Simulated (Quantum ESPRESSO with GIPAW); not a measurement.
# Chemical-shift anisotropy of ¹³C in CH₂Cl

CH₂Cl, orthorhombic, space group Pnma (No. 62). The magnetic shielding tensors come from a GIPAW calculation (PBEsol, Quantum ESPRESSO), after the atoms had been relaxed in the given cell. The plot shows what one of the C sites, C(2), would give in a powder that doesn't spin, from the shielding tensor alone; couplings to other nuclei are left out, and 0.97 ppm of broadening is added. No reference line is used, so all values count from the isotropic shift.

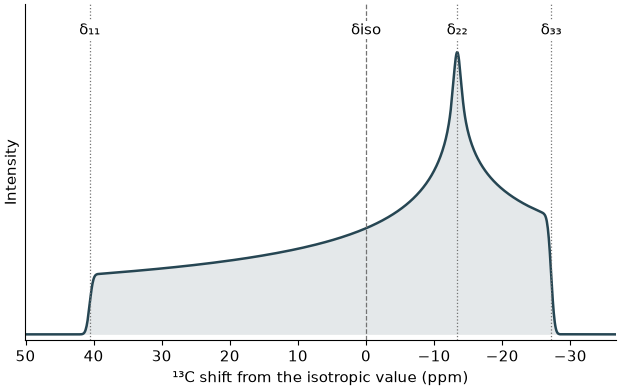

C(2) has two Cl, one C and one H at 1.10 to 1.79 Å. The pattern's two ends give δ₁₁ = 40.6 ppm and δ₃₃ = −27.2 ppm, its peak δ₂₂ = −13.4 ppm. The span is 67.8 ppm. Fast spinning at the magic angle would gather all this into one line at zero, the mean of the three.

Wall times in the study that this comes from, which may hold more runs than are used here (PBEsol, H2CCl, 32 atoms, k-mesh 2×2×3, cutoff 55 Ry), all on 4 MPI ranks of Arm Neoverse V1, shared host:

| program | run | wall time |
| --- | --- | --- |
| Quantum ESPRESSO's pw.x | SCF | 90 s |
| Quantum ESPRESSO's gipaw.x | NMR shieldings | 6.8 min |

Each time is that of one step. Some steps read the files of earlier runs, which need not all be listed here.

[This study's Quantum ESPRESSO runs used a patched development version (8.0dev).]
